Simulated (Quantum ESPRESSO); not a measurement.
## CrSe2: which magnetic order is lowest

Does CrSe2 prefer parallel or opposed moments, or none?

Method: LDA; plane waves with GBRV 1.5 LDA potentials, no spin-orbit coupling, in Quantum ESPRESSO 7.5.

## Step 1: Starting point

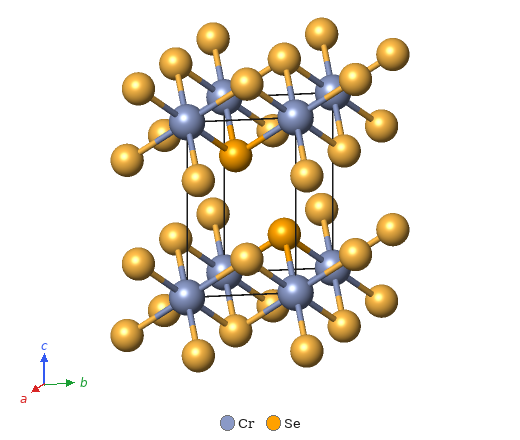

Start, viewed slightly off an axis; chromium light blue, selenium orange. Some periodic images of atoms are drawn too.

As a file:

```cif
data_structure
_symmetry_space_group_name_H-M 'P 1'
_symmetry_Int_Tables_number 1
_cell_length_a 3.5281
_cell_length_b 3.5281
_cell_length_c 5.7730
_cell_angle_alpha 90.000
_cell_angle_beta 90.000
_cell_angle_gamma 120.000
_cell_volume 62.23
loop_
_atom_site_label
_atom_site_type_symbol
_atom_site_fract_x
_atom_site_fract_y
_atom_site_fract_z
_atom_site_occupancy
Cr1 Cr 0.00000 0.00000 0.00000 1
Se2 Se 0.66667 0.33333 0.75285 1
Se3 Se 0.33333 0.66667 0.24715 1
```

The cell comes from Materials Project 2023-11-01, a database of computed structures, and need not be the stable phase.

## Step 2: Run 1, typed as ferro +

The signs are those of the starting moments on the seeded atoms, the atoms that are given a moment.

pw.in

```
&CONTROL
  calculation = 'scf'
  prefix = 'pwscf'
  outdir = './tmp'
  pseudo_dir = './pseudo'
  disk_io = 'nowf'
/
&SYSTEM
  ibrav = 0
  celldm(1) = 8
  nat = 3
  ntyp = 2
  ecutwfc = 40
  ecutrho = 280
  nbnd = 22
  occupations = 'smearing'
  smearing = 'fd'
  degauss = 0.00367493
  nspin = 2
  starting_magnetization(1) = 0.2143
  starting_magnetization(2) = 0
/
&ELECTRONS
  conv_thr = 6d-09
  electron_maxstep = 150
  mixing_beta = 0.3
/
ATOMIC_SPECIES
Cr     51.9961 cr_lda_v1.5.uspp.F.UPF
Se     78.9710 se_lda_v1.uspp.F.UPF
CELL_PARAMETERS alat
   0.8333847648077    0.0000000000000    0.0000000000000
  -0.4166923824039    0.7217323774408    0.0000000000000
   0.0000000000000    0.0000000000000    1.3636799600999
ATOMIC_POSITIONS crystal
Cr      0.0000000000    0.0000000000    0.0000000000
Se      0.6666666700    0.3333333300    0.7528510100
Se      0.3333333300    0.6666666700    0.2471489900
K_POINTS automatic
6 6 6 0 0 0
```

The run is started by

```sh
OMP_NUM_THREADS=1 mpirun -n 4 pw.x -nk 4 -in pw.in > pw.out
```

The log of the run:

```text
Program PWSCF v.7.5 starts

     Message from routine setup:
     using ibrav=0 with symmetry is DISCOURAGED, use correct ibrav instead

     K-points division:     npool     =       4
     Subspace diagonalization in iterative solution of the eigenvalue problem:

     G-vector sticks info
     --------------------
     sticks:   dense  smooth     PW     G-vecs:    dense   smooth      PW
     Sum         847     499    151                33233    14401    2491

     Using Slab Decomposition

     bravais-lattice index     =            0
     lattice parameter (alat)  =       8.0000  a.u.
     unit-cell volume          =     419.9564 (a.u.)^3
     number of atoms/cell      =            3
     number of atomic types    =            2
     number of electrons       =        26.00
     number of Kohn-Sham states=           22
     kinetic-energy cutoff     =      40.0000  Ry
     charge density cutoff     =     280.0000  Ry
     scf convergence threshold =      6.0E-09
     mixing beta               =       0.3000
     number of iterations used =            8  plain     mixing
     Exchange-correlation= SLA  PZ   NOGX NOGC
                           (   1   1   0   0   0   0   0)

     celldm(1)=   8.000000  celldm(2)=   0.000000  celldm(3)=   0.000000
     celldm(4)=   0.000000  celldm(5)=   0.000000  celldm(6)=   0.000000

     crystal axes: (cart. coord. in units of alat)
               a(1) = (   0.833385   0.000000   0.000000 )
               a(2) = (  -0.416692   0.721732   0.000000 )
               a(3) = (   0.000000   0.000000   1.363680 )

     reciprocal axes: (cart. coord. in units 2 pi/alat)
               b(1) = (  1.199926  0.692778 -0.000000 )
               b(2) = (  0.000000  1.385555  0.000000 )
               b(3) = (  0.000000 -0.000000  0.733310 )

     PseudoPot. # 1 for Cr read from file:
     cr_lda_v1.5.uspp.F.UPF
     Pseudo is Ultrasoft + core correction, Zval = 14.0
     Generated by new atomic code, or converted to UPF format
     Using radial grid of  857 points,  6 beta functions with:
                l(1) =   0
                l(2) =   0
                l(3) =   1
                l(4) =   1
                l(5) =   2
                l(6) =   2
     Q(r) pseudized with  8 coefficients,  rinner =    0.950   0.950   0.950
                                                       0.950   0.950

     PseudoPot. # 2 for Se read from file:
     se_lda_v1.uspp.F.UPF
     Pseudo is Ultrasoft + core correction, Zval =  6.0
     Generated by new atomic code, or converted to UPF format
     Using radial grid of  877 points,  6 beta functions with:
                l(1) =   0
                l(2) =   0
                l(3) =   1
                l(4) =   1
                l(5) =   2
                l(6) =   2
     Q(r) pseudized with  8 coefficients,  rinner =    1.300   1.300   1.300
                                                       1.300   1.300

     atomic species   valence    mass     pseudopotential
     Cr               14.00    51.99610     Cr( 1.00)
     Se                6.00    78.97100     Se( 1.00)

     Starting magnetic structure
     atomic species   magnetization
     Cr              0.214
     Se              0.000

     12 Sym. Ops., with inversion, found

   Cartesian axes

     site n.     atom                  positions (alat units)
         1        Cr     tau(   1) = (   0.0000000   0.0000000   0.0000000  )
         2        Se     tau(   2) = (   0.4166924   0.2405775   1.0266478  )
         3        Se     tau(   3) = (  -0.0000000   0.4811549   0.3370321  )

     number of k points=    34  Fermi-Dirac smearing, width (Ry)=  0.0037
                       cart. coord. in units 2pi/alat
        k(    1) = (   0.0000000   0.0000000   0.0000000), wk =   0.0046296
        k(    2) = (   0.0000000   0.0000000   0.1222183), wk =   0.0092593
        k(    3) = (   0.0000000   0.0000000   0.2444366), wk =   0.0092593
        k(    4) = (   0.0000000   0.0000000  -0.3666549), wk =   0.0046296
        k(    5) = (   0.0000000   0.2309259   0.0000000), wk =   0.0277778
        [... 29 further k-points ...]

     Dense  grid:    33233 G-vectors     FFT dimensions: (  36,  36,  60)

     Smooth grid:    14401 G-vectors     FFT dimensions: (  27,  27,  45)

     Check: negative core charge=   -0.000002
     Generating pointlists ...
     new r_m :   0.2423 (alat units)  1.9386 (a.u.) for type    1
     new r_m :   0.2423 (alat units)  1.9386 (a.u.) for type    2

     Initial potential from superposition of free atoms

     starting charge      24.9999, renormalised to      26.0000

     negative rho (up, down):  7.979E-04 5.134E-04
     Starting wfcs are   18 randomized atomic wfcs +    4 random wfcs

     Self-consistent Calculation

     iteration #  1     ecut=    40.00 Ry     beta= 0.30
     Davidson diagonalization with overlap
     ethr =  1.00E-02,  avg # of iterations =  5.2

     negative rho (up, down):  6.155E-04 8.901E-04

     total energy              =    -261.72402564 Ry
     estimated scf accuracy    <       0.82370647 Ry

     total magnetization       =     2.00 Bohr mag/cell
     absolute magnetization    =     2.37 Bohr mag/cell

     iteration #  2     ecut=    40.00 Ry     beta= 0.30
     Davidson diagonalization with overlap
     ethr =  3.17E-03,  avg # of iterations =  2.1

     negative rho (up, down):  4.184E-04 8.745E-04

     total energy              =    -261.64648384 Ry
     estimated scf accuracy    <       2.92964832 Ry

     total magnetization       =     2.15 Bohr mag/cell
     absolute magnetization    =     2.41 Bohr mag/cell

     iteration #  3     ecut=    40.00 Ry     beta= 0.30
     Davidson diagonalization with overlap
     ethr =  3.17E-03,  avg # of iterations =  1.1

     negative rho (up, down):  6.759E-05 1.169E-03

     total energy              =    -261.92941324 Ry
     estimated scf accuracy    <       0.10417593 Ry

     total magnetization       =     2.15 Bohr mag/cell
     absolute magnetization    =     2.73 Bohr mag/cell

     [... further iterations left out ...]

     iteration #  8     ecut=    40.00 Ry     beta= 0.30
     Davidson diagonalization with overlap
     ethr =  3.16E-08,  avg # of iterations =  4.4

     negative rho (up, down):  0.000E+00 1.626E-03

     total energy              =    -261.94181377 Ry
     estimated scf accuracy    <       0.00000678 Ry

     total magnetization       =     2.22 Bohr mag/cell
     absolute magnetization    =     2.96 Bohr mag/cell

     iteration #  9     ecut=    40.00 Ry     beta= 0.30
     Davidson diagonalization with overlap
     ethr =  2.61E-08,  avg # of iterations =  1.2

     negative rho (up, down):  0.000E+00 1.626E-03

     total energy              =    -261.94181430 Ry
     estimated scf accuracy    <       0.00000091 Ry

     total magnetization       =     2.22 Bohr mag/cell
     absolute magnetization    =     2.96 Bohr mag/cell

     iteration # 10     ecut=    40.00 Ry     beta= 0.30
     Davidson diagonalization with overlap
     ethr =  3.51E-09,  avg # of iterations =  2.5

     negative rho (up, down):  0.000E+00 1.627E-03

     total energy              =    -261.94181452 Ry
     estimated scf accuracy    <       0.00000012 Ry

     total magnetization       =     2.22 Bohr mag/cell
     absolute magnetization    =     2.97 Bohr mag/cell

     iteration # 11     ecut=    40.00 Ry     beta= 0.30
     Davidson diagonalization with overlap
     ethr =  4.66E-10,  avg # of iterations =  3.2

     negative rho (up, down):  0.000E+00 1.627E-03

     Magnetic moment per site  (integrated on atomic sphere of radius R)
     atom   1 (R=0.242)  charge= 12.1032  magn=  2.3462
     atom   2 (R=0.242)  charge=  3.6731  magn= -0.1364
     atom   3 (R=0.242)  charge=  3.6731  magn= -0.1364

     End of self-consistent calculation

     [... lines left out ...]
     the Fermi energy is     7.6143 ev

!    total energy              =    -261.94181460 Ry
     estimated scf accuracy    <          3.9E-09 Ry
     smearing contrib. (-TS)   =      -0.00119858 Ry
     internal energy E=F+TS    =    -261.94061602 Ry

     The total energy is F=E-TS. E is the sum of the following terms:
     one-electron contribution =    -141.82020771 Ry
     hartree contribution      =      80.13468727 Ry
     xc contribution           =     -80.74686166 Ry
     ewald contribution        =    -119.50823391 Ry

     total magnetization       =     2.22 Bohr mag/cell
     absolute magnetization    =     2.97 Bohr mag/cell

     convergence has been achieved in  11 iterations

=------------------------------------------------------------------------------=
   JOB DONE.
=------------------------------------------------------------------------------=
```

Run time: 13 s. Hardware: 4 MPI ranks of Intel Xeon Platinum 8375C at 2.90GHz (Ice Lake), shared host; peak memory 0.42 GiB; 52 s of CPU time.

Spin moment in the atom's sphere by atom:

```
atom  spin moment in the atom's sphere (μB)
 Cr1                                   2.35
 Se2                                  -0.14
 Se3                                  -0.14
```

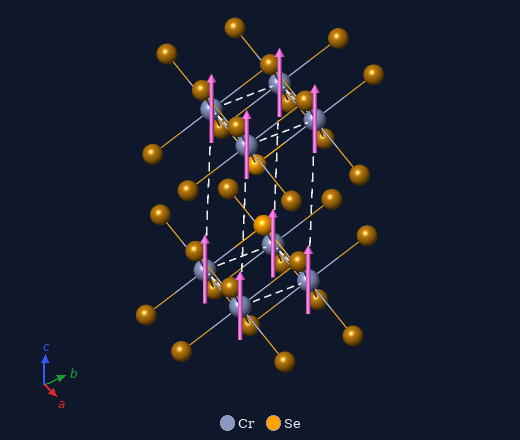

Spin moment in the atom's sphere as arrows, the longest 2.35 μB. Up and down stand for the sign. Arrows give size and sign along the axis of quantisation, drawn up and down the page. Some periodic images of atoms are drawn too.

This step gave:

| Quantity | Value |
| --- | --- |
| smearing term TS | 0.01631 eV |
| magnetization | 2.222 μB |
| absolute magnetization | 2.967 μB |
| final state | ferromagnetic |

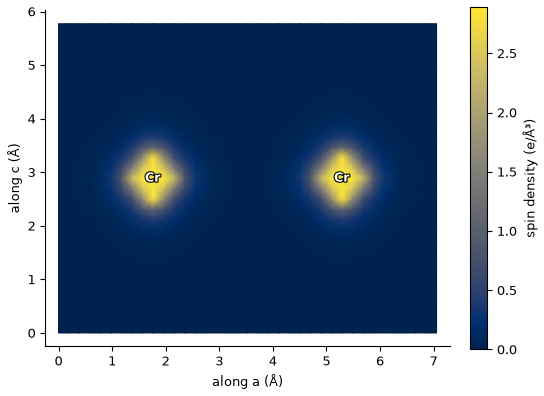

Spin density in the ac plane at fractional y = 0.000, with atoms of Cr within 0.2 Å of it. The map starts off the cell's origin, so that atoms lie inside it.

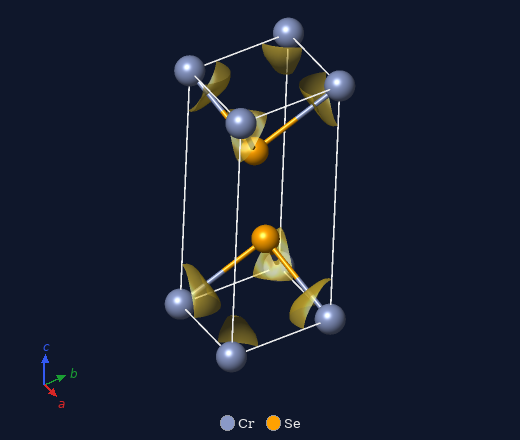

Surface of spin density = 0.16 e/Å³, which holds about 70 % of the integral of its size. Bonds to atoms that aren't drawn are left out.

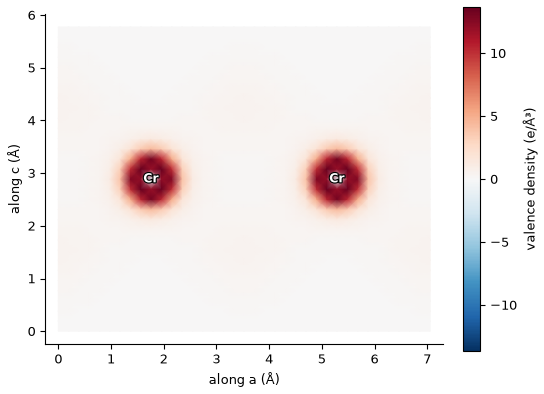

Valence density in the ac plane at fractional y = 0.000, with atoms of Cr within 0.2 Å of it. It is the smooth field of the valence electrons, not physical close to the nuclei. The map starts off the cell's origin, so that atoms lie inside it.

[end of part 1 of 2]

[Logs and program files are shortened in this print: banners, set-up blocks, solver, clock and traceback lines can be left out without a mark of their own.]

[Logs are printed without paths, hosts, clocks, repeated set-up lines and the standing remarks that a program may print on its own settings, such as how far it seeks lower states.]

[Hosts, paths, dates, database ids (printed as entryN), source tags and the programs' standing remarks are cut or masked in the printed files.]

[Where a cell is said to come from a database of computed structures, the database is the Materials Project.]
